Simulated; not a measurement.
CH$_{4}$: single-point calculation

System: CH$_{4}$.
Method: RKS HSE06 (plane-wave form)-D4/def2-TZVPPD.

The geometry comes from this level: PBE0-D4/def2-TZVP.

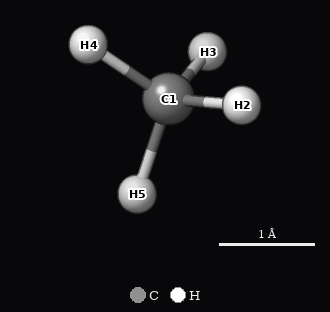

The structure as given in the input (ball-and-stick view, seen at a tilt; atoms are numbered from 1 in the order of the input).

The input
```yaml
crystal:
  periodic: [false, false, false]
  atoms:
    - {symbol: C, position_ang: [-0.098064, -0.002942, -1.509817]}
    - {symbol: H, position_ang: [0.860710, -0.324878, -1.104283]}
    - {symbol: H, position_ang: [-0.003699, 0.154456, -2.583910]}
    - {symbol: H, position_ang: [-0.400546, 0.928203, -1.031465]}
    - {symbol: H, position_ang: [-0.848725, -0.769551, -1.319631]}
basis:
  gaussian: {orbitals: "def2-TZVPPD.json"}
hamiltonian: {xc: hse06, dispersion: d4}
```

Launch command:
```bash
dft run in.yaml --threads 4 --pin off --events-out ev --progress --plain --max-ram 9574MiB
```

What the program printed
```
Functional definition: HSE06
  name "HSE06"
  cite "Heyd, Scuseria & Ernzerhof, J. Chem. Phys. 118, 8207 (2003) doi:10.1063/1.1564060"
  cite "Krukau, Vydrov, Izmaylov & Scuseria, J. Chem. Phys. 125, 224106 (2006) doi:10.1063/1.2404663"
  cite "Heyd & Scuseria, J. Chem. Phys. 120, 7274 (2004) doi:10.1063/1.1668634"
  cite "Ernzerhof & Perdew, J. Chem. Phys. 109, 3313 (1998) doi:10.1063/1.476928"
  cite "Perdew, Burke & Ernzerhof, Phys. Rev. Lett. 77, 3865 (1996) doi:10.1103/PhysRevLett.77.3865"
  parent pbe
  parameter a = 0.25
  parameter omega = 0.11/bohr
  # The whole range is PBE's own exchange, as in plane waves. The composition of these papers is wPBEh.
  exchange = pbe_x - a*pbe_x_sr(omega) + a*exact_x_sr(omega)
  correlation = pbe_c
410 factors; their error is unknown
55 factors; integrals over basis functions are off by at most 2.7e-6 eV
mean field evaluation 1: about -1096.2373 eV, gradient 4.8e1 eV
mean field evaluation 2: about -1094.5270 eV, gradient 5.1e1 eV
mean field evaluation 4: about -1101.3212 eV, gradient 5.4e-2 eV
mean field evaluation 8: about -1101.3090 eV, gradient 5.1e-4 eV
mean field -1101.30903582 eV, -40.4723605722 hartree, gradient 1.9e-5 eV, S^2 0.000000; 0 other end points of the search recorded, 0 dependent functions left out
reference -1101.30906379 eV, -40.4723616003 hartree; 5, 5 occupied and 100, 100 virtual orbitals, 410 factors
Total energy: -1101.32627353 eV, -40.4729940464 hartree
```

Summary

| quantity | value |
| --- | --- |
| outcome | converged |
| total energy | −1101.3263 eV |
| mean-field energy | −1101.3091 eV |
| dispersion energy | −0.0172 eV |
| SCF solution under orbital rotations | stable |
| hardware | 4 threads of Arm Neoverse V1, 23 GiB of memory available, shared host |
| peak memory | 0.41 GiB |

Run time: the run behind this (5 atoms in its input) took 0.35 s of wall time on 4 threads of Arm Neoverse V1. The machine was shared with other jobs. The program was a development build.
